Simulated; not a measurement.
# Monte Carlo simulation of the spins in NiS

NiS, hexagonal, space group P6₃/mmc (No. 194); a = 3.425 Å and c = 5.340 Å. Classical Heisenberg spins (512 of them), simulated by Monte Carlo with exchange couplings computed with LDA with a Hubbard term (U − J = 4.8 eV on Ni, a chosen value on which the result depends).

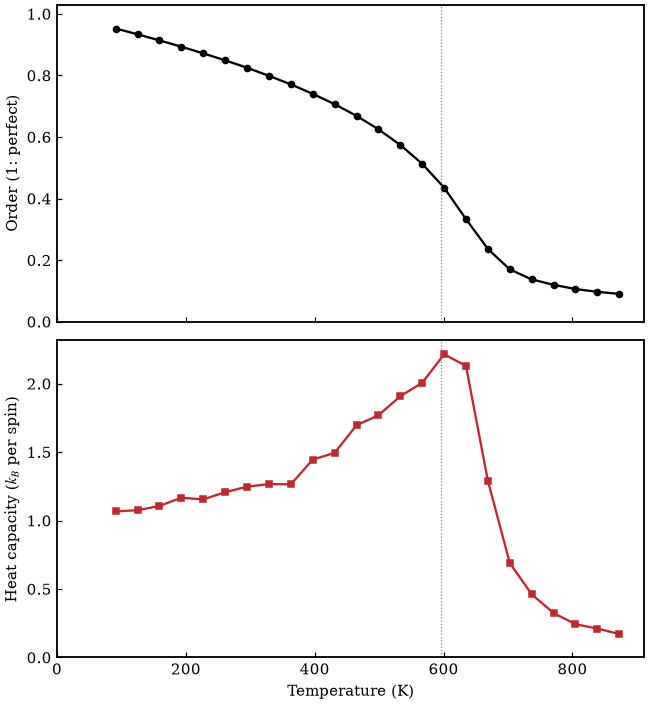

The heat capacity peaks near 596 K, where the antiferromagnetic order breaks down. Mean-field theory with the same couplings puts the transition at 746 K, about 30 % higher, because it leaves out the fluctuations of neighbouring spins. Couplings and temperature belong to the order that was computed; the real material may order differently. Above the peak a little order remains because the simulated piece of crystal is finite, and the scatter of the points is statistical. Towards low temperature the heat capacity tends to one k_B per spin, not to zero: the spins are classical vectors.

The run (SCF, exchange couplings and bands, from a saved state, LDA+U, spin-polarised, NiS, 4 atoms, k-mesh 10×10×6, cutoff 420 eV) took 23 min on 2 threads of Arm Neoverse V1, shared host. The earlier runs whose files it reads are not counted.
